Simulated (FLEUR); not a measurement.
# CrCuO2: which magnetic order is lowest, part 2 of 3

Aim: find out whether CrCuO2 carries moments, and which collinear order costs least.

FLEUR MaX-R8.1; PBEsol with U = 4.4 eV, J = 0.9 eV on Cr d and U = 6.9 eV, J = 0.9 eV on Cu d; all-electron FLAPW, Dirac cores, scalar-relativistic bands.

So far, largest spin moment in the muffin-tin sphere (μB): step 2 (order 1, typed as ferro ++) 2.86.

## (3) Start 2: antiferro q=(0,1/2,1/2) +-+-

Another pattern of signs weighs the neighbour shells otherwise.

This order needs a doubled cell of 8 atoms. The mesh is halved along the doubled vector, so that both cells sample the same points. The k list default-1 (kpts.xml, not shown) is a Γ-centred 8×4×8 mesh. The seed on Cu dies away in this run, so the pattern is judged on the other seeded atoms.

Contents of inp.xml:

```
<?xml version="1.0" encoding="UTF-8" standalone="no"?>
<fleurInput fleurInputVersion="0.39">
   <comment>
      CrCuO2
   </comment>
   <calculationSetup>
      <cutoffs Kmax="4.4" Gmax="13.2" GmaxXC="13.2" numbands="0"/>
      <scfLoop itmax="130" minDistance="0.0001" maxIterBroyd="15" imix="Anderson" alpha="0.05" precondParam="0.0" spinf="2.0" sdNocoIR="T"/>
      <coreElectrons ctail="T" frcor="F" kcrel="0" coretail_lmax="0"/>
      <xcFunctional name="PBEs" relativisticCorrections="F"/>
      <magnetism jspins="2"/>
      <soc l_soc="F" theta="0.0" phi="0.0" spav="F"/>
      <expertModes spex="0" secvar="F"/>
      <geometryOptimization l_f="F" forcealpha="1.0" forcemix="BFGS" epsdisp="0.00001" epsforce="0.00001"/>
      <ldaU l_linMix="F" mixParam="0.05" spinf="1.0"/>
   </calculationSetup>
   <cell>
      <bzIntegration valenceElectrons="74.0" mode="hist" fermiSmearingEnergy="0.00110248">
         <kPointListSelection listName="default-1"/>
         <xi:include xmlns:xi="http://www.w3.org/2001/XInclude" href="kpts.xml"> </xi:include>
      </bzIntegration>
      <xi:include xmlns:xi="http://www.w3.org/2001/XInclude" href="sym.xml"> </xi:include>
      <bulkLattice scale="1.0">
         <bravaisMatrix>
            <row-1>    2.8094558294428196     1.6220400793972072    10.7714389102200006</row-1>
            <row-2>   -5.6189116588856391     3.2440801587944144    21.5428778204400011</row-2>
            <row-3>   -2.8094558294428196    -1.6220400793972072    21.5428778204400011</row-3>
         </bravaisMatrix>
      </bulkLattice>
   </cell>
   <atomSpecies>
      <species name="Chromium (3.000" element="Cr" atomicNumber="24">
         <mtSphere radius="2.44" gridPoints="807" logIncrement="0.015"/>
         <atomicCutoffs lmax="10" lnonsphr="8"/>
         <electronConfig flipSpins="F">
            <coreConfig>(1s1/2) (2s1/2) (2p1/2) (2p3/2)</coreConfig>
            <valenceConfig>(3s1/2) (3p1/2) (3p3/2) (4s1/2) (3d3/2) (3d5/2)</valenceConfig>
            <stateOccupation state="(4s1/2)" spinUp="0.5" spinDown="0.5"/>
            <stateOccupation state="(3d3/2)" spinUp="1.0" spinDown="1.0"/>
            <stateOccupation state="(3d5/2)" spinUp="3.0" spinDown="0.0"/>
         </electronConfig>
         <energyParameters s="4" p="4" d="3" f="4"/>
         <ldaU l="2" U="4.4" J="0.9" l_amf="F"/>
         <lo type="SCLO" l="0" n="3" eDeriv="0"/>
         <lo type="SCLO" l="1" n="3" eDeriv="0"/>
      </species>
      <species name="Chromium (-3.000" element="Cr" atomicNumber="24">
         <mtSphere radius="2.44" gridPoints="807" logIncrement="0.015"/>
         <atomicCutoffs lmax="10" lnonsphr="8"/>
         <electronConfig flipSpins="F">
            <coreConfig>(1s1/2) (2s1/2) (2p1/2) (2p3/2)</coreConfig>
            <valenceConfig>(3s1/2) (3p1/2) (3p3/2) (4s1/2) (3d3/2) (3d5/2)</valenceConfig>
            <stateOccupation state="(4s1/2)" spinUp="0.5" spinDown="0.5"/>
            <stateOccupation state="(3d3/2)" spinUp="1.0" spinDown="1.0"/>
            <stateOccupation state="(3d5/2)" spinUp="0.0" spinDown="3.0"/>
         </electronConfig>
         <energyParameters s="4" p="4" d="3" f="4"/>
         <ldaU l="2" U="4.4" J="0.9" l_amf="F"/>
         <lo type="SCLO" l="0" n="3" eDeriv="0"/>
         <lo type="SCLO" l="1" n="3" eDeriv="0"/>
      </species>
      <species name="Copper (Cu1.001" element="Cu" atomicNumber="29">
         <mtSphere radius="2.17" gridPoints="717" logIncrement="0.017"/>
         <atomicCutoffs lmax="8" lnonsphr="6"/>
         <electronConfig flipSpins="F">
            <coreConfig>(1s1/2) (2s1/2) (2p1/2) (2p3/2) (3s1/2) (3p1/2) (3p3/2)</coreConfig>
            <valenceConfig>(4s1/2) (3d3/2) (3d5/2)</valenceConfig>
            <stateOccupation state="(4s1/2)" spinUp="1.0" spinDown="0.0"/>
         </electronConfig>
         <energyParameters s="4" p="4" d="3" f="4"/>
         <ldaU l="2" U="6.9" J="0.9" l_amf="F"/>
      </species>
      <species name="Copper (Cu-1.001" element="Cu" atomicNumber="29">
         <mtSphere radius="2.17" gridPoints="717" logIncrement="0.017"/>
         <atomicCutoffs lmax="8" lnonsphr="6"/>
         <electronConfig flipSpins="F">
            <coreConfig>(1s1/2) (2s1/2) (2p1/2) (2p3/2) (3s1/2) (3p1/2) (3p3/2)</coreConfig>
            <valenceConfig>(4s1/2) (3d3/2) (3d5/2)</valenceConfig>
            <stateOccupation state="(4s1/2)" spinUp="0.0" spinDown="1.0"/>
         </electronConfig>
         <energyParameters s="4" p="4" d="3" f="4"/>
         <ldaU l="2" U="6.9" J="0.9" l_amf="F"/>
      </species>
      <species name="Oxygen (O)" element="O" atomicNumber="8">
         <mtSphere radius="1.23" gridPoints="407" logIncrement="0.026"/>
         <atomicCutoffs lmax="6" lnonsphr="4"/>
         <electronConfig flipSpins="F">
            <coreConfig>(1s1/2)</coreConfig>
            <valenceConfig>(2s1/2) (2p1/2) (2p3/2)</valenceConfig>
            <stateOccupation state="(2p1/2)" spinUp="0.666667" spinDown="0.666667"/>
            <stateOccupation state="(2p3/2)" spinUp="1.333333" spinDown="1.333333"/>
         </electronConfig>
         <energyParameters s="2" p="2" d="3" f="4"/>
      </species>
   </atomSpecies>
   <atomGroups>
      <atomGroup species="Chromium (3.000">
         <relPos label="                   1">1.000/2.000 .0000000000 1.000/2.000</relPos>
         <force calculate="T" relaxXYZ="TTT"/>
      </atomGroup>
      <atomGroup species="Chromium (-3.000">
         <relPos label="                   2">1.000/2.000 1.000/2.000 1.000/2.000</relPos>
         <force calculate="T" relaxXYZ="TTT"/>
      </atomGroup>
      <atomGroup species="Copper (Cu1.001">
         <relPos label="                   3">.0000000000 .0000000000 .0000000000</relPos>
         <force calculate="T" relaxXYZ="TTT"/>
      </atomGroup>
      <atomGroup species="Copper (Cu-1.001">
         <relPos label="                   4">.0000000000 1.000/2.000 .0000000000</relPos>
         <force calculate="T" relaxXYZ="TTT"/>
      </atomGroup>
      <atomGroup species="Oxygen (O)">
         <relPos label="                   5">.1079200000 .0000000000 .1079200000</relPos>
         <relPos label="                   7">-.1079200000 .0000000000 -.1079200000</relPos>
         <force calculate="T" relaxXYZ="TTT"/>
      </atomGroup>
      <atomGroup species="Oxygen (O)">
         <relPos label="                   6">.1079200000 1.000/2.000 .1079200000</relPos>
         <relPos label="                   8">-.1079200000 1.000/2.000 -.1079200000</relPos>
         <force calculate="T" relaxXYZ="TTT"/>
      </atomGroup>
   </atomGroups>
   <output dos="F" band="F" slice="F">
      <bandDOS minEnergy="-.5*Htr" maxEnergy="0.5*Htr" sigma="0.015" storeEVData="T"/>
      <plotting iplot="0" polar="F">
         <plot TwoD="T" vec1="  1.0  0.0  0.0" vec2="  0.0  1.0  0.0" vec3="  0.0  0.0  1.0" zero="  0.0  0.0  0.0" file="plot"/>
      </plotting>
      <moessbauerParams electricFieldGradient="F" isomerShift="F" coreHyperfine="F" valenceHyperfine="F"/>
   </output>
</fleurInput>
```

Contents of crystal.txt:

```
CrCuO2
&input film=F cartesian=F /
1.48670000000  0.85834664520  5.70000000000
-2.97340000000  1.71669329040  11.40000000000
-1.48670000000  -0.85834664520  11.40000000000
1.8897261246
1.0 1.0 1.0

8
24 0.50000000000  0.00000000000  0.50000000000 : 3.000
24 0.50000000000  0.50000000000  0.50000000000 : -3.000
29 0.00000000000  0.00000000000  0.00000000000 : 1.001
29 0.00000000000  0.50000000000  0.00000000000 : -1.001
8 0.10792000000  0.00000000000  0.10792000000
8 0.10792000000  0.50000000000  0.10792000000
8 0.89208000000  0.00000000000  0.89208000000
8 0.89208000000  0.50000000000  0.89208000000

&kpt div1=8 div2=4 div3=8 gamma=T /
```

On the command line:

```
> OMP_NUM_THREADS=1 inpgen -f crystal.txt > inpgen.log  # inp.xml is then edited as shown
> OMP_NUM_THREADS=1 mpirun -n 4 fleur_MPI > fleur.log
```

Output:

```text
[banner, memory and clock lines left out]
Welcome to FLEUR        (www.flapw.de)
      MaX-Release 8.1          (www.max-centre.eu)

 ========== k-point set info ==========
 Selected k-point list: default-1
 k-point list type: mesh
 8 x 4 x 8
 Number of k points: 132

 ------------Calculation Setup---------------------------
 Number of PE/node        :            4
 Number of OMP-threads    :            1
 k-points in parallel     :            4
 pe's per k-point         :            1
 No of k-point loops      :           33
 Eigenvalue solver        :       lapack
 Number of basis functions:          912
 Approximate size of matrices (H+S) per k-point:         0.012 GB
 no density matrix found ... skipping LDA+U
 Reset of history
 Iteration:     1   Distance:      43.97217387 me/bohr^3
 Iteration:     2   Distance:      33.08026922 me/bohr^3
 Iteration:     3   Distance:      28.68885705 me/bohr^3
 Iteration:     4   Distance:      16.14811994 me/bohr^3
 Iteration:     5   Distance:      18.80736312 me/bohr^3
 Iteration:     6   Distance:       4.98833524 me/bohr^3
 Iteration:     7   Distance:       3.67630852 me/bohr^3
 Iteration:     8   Distance:       1.85843609 me/bohr^3
 Iteration:     9   Distance:       1.34166082 me/bohr^3
 Iteration:    10   Distance:       0.55596688 me/bohr^3
 Iteration:    11   Distance:       0.45044786 me/bohr^3
 Iteration:    12   Distance:       0.35593755 me/bohr^3
 Iteration:    13   Distance:       0.23623860 me/bohr^3
 Iteration:    14   Distance:       0.09882357 me/bohr^3
 Iteration:    15   Distance:       0.05897511 me/bohr^3
 Iteration:    16   Distance:       0.02299122 me/bohr^3
 Iteration:    17   Distance:       0.02249203 me/bohr^3
 Iteration:    18   Distance:       0.01825793 me/bohr^3
 Iteration:    19   Distance:       0.00785409 me/bohr^3
 Iteration:    20   Distance:       0.00645973 me/bohr^3
 Iteration:    21   Distance:       0.00422682 me/bohr^3
 Iteration:    22   Distance:       0.00392389 me/bohr^3
 Iteration:    23   Distance:       0.00119807 me/bohr^3
 Iteration:    24   Distance:       0.00047417 me/bohr^3
 Iteration:    25   Distance:       0.00038989 me/bohr^3
 Iteration:    26   Distance:       0.00032352 me/bohr^3
 Iteration:    27   Distance:       0.00014957 me/bohr^3
 Iteration:    28   Distance:       0.00016898 me/bohr^3
 Iteration:    29   Distance:       0.00005975 me/bohr^3

 ********************************************************************
 Run finished successfully
 Stop message:
   all done
 ********************************************************************

--- out.xml (last complete iteration) ---
<iteration numberForCurrentRun="   29" overallNumber="   29">
         [... left out ...]
         <bandgap value="2.5600107960" units="eV"/>
         <sumValenceSingleParticleEnergies value="-21.8610467210" units="Htr"/>
         <FermiEnergy value="0.2464221334" units="Htr"/>
         <valenceDensity>
            <mtCharges spin="1">
               <mtCharge atomType="1" total="7.9946484" s="1.1763476" p="3.2626218" d="3.4310323" f="0.0866811"/>
               <mtCharge atomType="2" total="5.1802270" s="1.1599480" p="3.2424619" d="0.6492339" f="0.0877947"/>
               <mtCharge atomType="3" total="4.9440861" s="0.1677589" p="0.1182730" d="4.6327495" f="0.0176411"/>
               <mtCharge atomType="4" total="4.9372817" s="0.1732990" p="0.1190846" d="4.6193614" f="0.0178297"/>
               <mtCharge atomType="5" total="1.9019954" s="0.5888451" p="1.3109856" d="0.0019202" f="0.0002063"/>
               <mtCharge atomType="6" total="1.9029518" s="0.5882681" p="1.3121012" d="0.0022869" f="0.0002514"/>
            </mtCharges>
            <mtCharges spin="2">
               <mtCharge atomType="1" total="5.1802270" s="1.1599480" p="3.2424619" d="0.6492339" f="0.0877947"/>
               <mtCharge atomType="2" total="7.9946484" s="1.1763476" p="3.2626218" d="3.4310323" f="0.0866811"/>
               <mtCharge atomType="3" total="4.9372817" s="0.1732990" p="0.1190846" d="4.6193614" f="0.0178297"/>
               <mtCharge atomType="4" total="4.9440861" s="0.1677589" p="0.1182730" d="4.6327495" f="0.0176411"/>
               <mtCharge atomType="5" total="1.9029518" s="0.5882681" p="1.3121012" d="0.0022869" f="0.0002514"/>
               <mtCharge atomType="6" total="1.9019954" s="0.5888451" p="1.3109856" d="0.0019202" f="0.0002063"/>
            </mtCharges>
            <spinDependentCharge spin="1" total="37.0000000" interstitial="6.3338624" mtSpheres="30.6661376"/>
            <spinDependentCharge spin="2" total="37.0000000" interstitial="6.3338624" mtSpheres="30.6661376"/>
            <totalCharge value="74.0000000000"/>
         </valenceDensity>
         [... left out ...]
         <magneticMomentsInMTSpheres units="muBohr">
            <globalMagMoment atomType="1" vec="0.00000   0.00000   2.81442"/>
            <localMagMoment atomType="1" vec="0.00000   0.00000   2.81442"/>
            <globalMagMoment atomType="2" vec="0.00000   0.00000  -2.81442"/>
            <localMagMoment atomType="2" vec="0.00000   0.00000  -2.81442"/>
            <globalMagMoment atomType="3" vec="0.00000   0.00000   0.00681"/>
            <localMagMoment atomType="3" vec="0.00000   0.00000   0.00681"/>
            <globalMagMoment atomType="4" vec="0.00000   0.00000  -0.00681"/>
            <localMagMoment atomType="4" vec="0.00000   0.00000  -0.00681"/>
            <globalMagMoment atomType="5" vec="0.00000   0.00000  -0.00096"/>
            <localMagMoment atomType="5" vec="0.00000   0.00000  -0.00096"/>
            <globalMagMoment atomType="6" vec="0.00000   0.00000   0.00096"/>
            <localMagMoment atomType="6" vec="0.00000   0.00000   0.00096"/>
         </magneticMomentsInMTSpheres>
         [... left out ...]
         <totalEnergy value="    -5706.8272583003" units="Htr">
            <sumOfEigenvalues value="    -3262.2218802827">
               <coreElectrons value="-3240.3608335617"/>
               <valenceElectrons value="-21.8610467210"/>
            </sumOfEigenvalues>
            <densityCoulombPotentialIntegral value="-8704.9081318968"/>
            <densityEffectivePotentialIntegral value="-9046.9294780853"/>
            <chargeDenXCDenIntegral value="-261.3152609298"/>
            <FockExchangeEnergyValence value="0.0000000000"/>
            <FockExchangeEnergyCore value="0.0000000000"/>
         [... left out ...]
            <dftUCorrection value="-2.3011445864"/>
            <tkbTimesEntropy value="0.0000000000"/>
            <freeEnergy value="-5706.8272583003"/>
            <extrapolationTo0K value="-5706.8272583003"/>
         </totalEnergy>
         [... left out ...]
         <ldaUDensityMatrixConvergence>
            <distance spin="1" distance="0.000003"/>
            <distance spin="2" distance="0.000003"/>
         </ldaUDensityMatrixConvergence>
         <densityConvergence units="me/bohr^3">
            <chargeDensity spin="1" distance="0.0000314324"/>
            <chargeDensity spin="2" distance="0.0000314859"/>
            <overallChargeDensity distance="0.0000197150"/>
            <spinDensity distance="0.0000597497"/>
         </densityConvergence>
      </iteration>
```

Run time: 10 min. Hardware: 4 MPI ranks of AMD EPYC 9R45, shared host; peak memory 0.99 GiB; 40 min of CPU time.

Spin moment in the muffin-tin sphere by atom:

| atom | spin moment in the muffin-tin sphere (μB) |
| --- | --- |
| Cr1 | 2.81 |
| Cr2 | -2.81 |
| Cu3 | 0.01 |
| Cu4 | -0.01 |
| O5 | 0.00 |
| O6 | 0.00 |
| O7 | 0.00 |
| O8 | 0.00 |

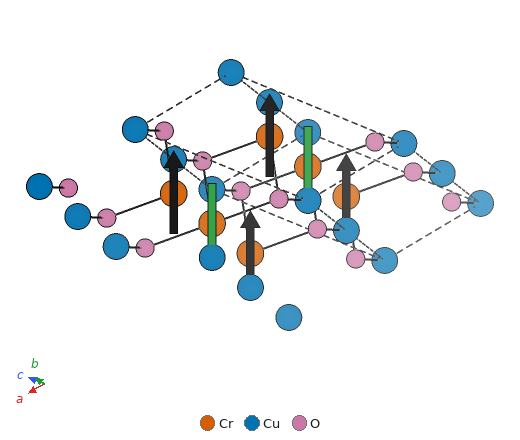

Spin moment in the muffin-tin sphere as arrows, the longest 2.81 μB. Up and down stand for the sign. Arrows give size and sign along the axis of quantisation, drawn up and down the page. The two directions have two colours. Bonds to atoms that aren't drawn are left out. 2×1×1 cells are drawn. Some periodic images of atoms are drawn too.

Read from the output:

```yaml
free_energy: -155290.6808 eV
program_s_band_gap_on_this_mesh_in_a_metal_only_a_level_spacing: 2.560 eV
magnetization: 0 μB
final_state: antiferromagnetic
```

It lies 3.69 meV a seeded atom under the first start, and its largest moment is 2.81 μB against 2.86 μB.

(Part 2 of 3 ends here.)

[Logs and program files are shortened in this print: banners, set-up blocks, solver, clock and traceback lines can be left out without a mark of their own.]

[Logs are printed without paths, hosts, clocks, repeated set-up lines and the standing remarks that a program may print on its own settings, such as how far it seeks lower states.]

[Hosts, paths, dates, database ids (printed as entryN), source tags and the programs' standing remarks are cut or masked in the printed files.]

[Where a cell is said to come from a database of computed structures, the database is the Materials Project.]
